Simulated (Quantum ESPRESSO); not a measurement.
# Ag: electrical resistivity against temperature

Ag in the cubic space group Fm3̄m; a = 4.055 Å. Computed with PBEsol in Quantum ESPRESSO: phonons by linear response on 4 × 4 × 4 wavevectors and couplings interpolated to a 32 × 32 × 32 mesh.

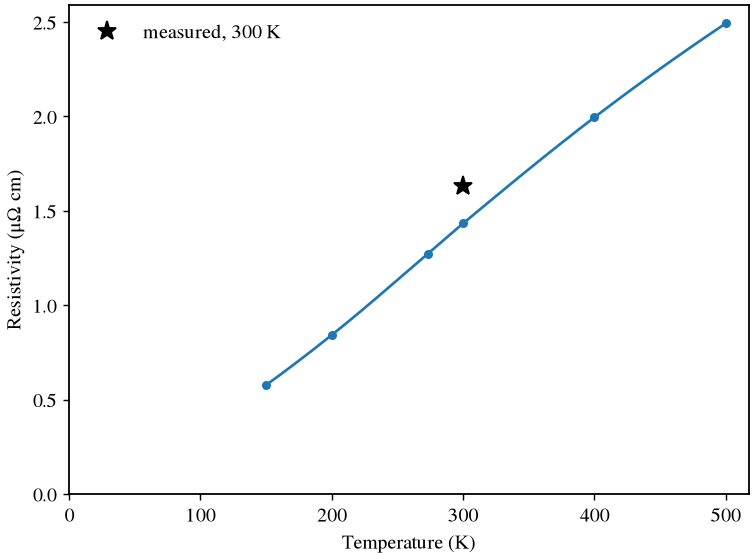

At 300 K scattering by phonons gives 1.43 μΩ cm. The measured resistivity of Ag is 1.63 μΩ cm, so the calculation is 12 % too low. Above room temperature the resistivity rises as T to the power 1.08, almost in proportion to T. Impurities, defects and surfaces, which add to the resistivity of a real sample, are left out.

Measured cost of this study's runs, whether or not they are used above (PBEsol, Ag, 1 atom, cutoff 1115.7 eV), all on 8 MPI ranks of Arm Neoverse N1, shared host:

| program | run | k-mesh | q-mesh | fine q-mesh | dense mesh | wall time |
| --- | --- | --- | --- | --- | --- | --- |
| Quantum ESPRESSO's pw.x | SCF | 12×12×12 | – | – | – | 6.7 s |
| Quantum ESPRESSO's ph.x | phonons by linear response | 12×12×12 | 4×4×4 | – | – | 25 min |
| Quantum ESPRESSO's epw.x | resistivity from the Boltzmann equation | 8×8×8 | 4×4×4 | 16×16×16 | 32×32×32 | 16 min |

Each time is that of one step. Some steps read the files of earlier runs, which need not all be listed here.

[This study's Quantum ESPRESSO runs used version 7.5.]
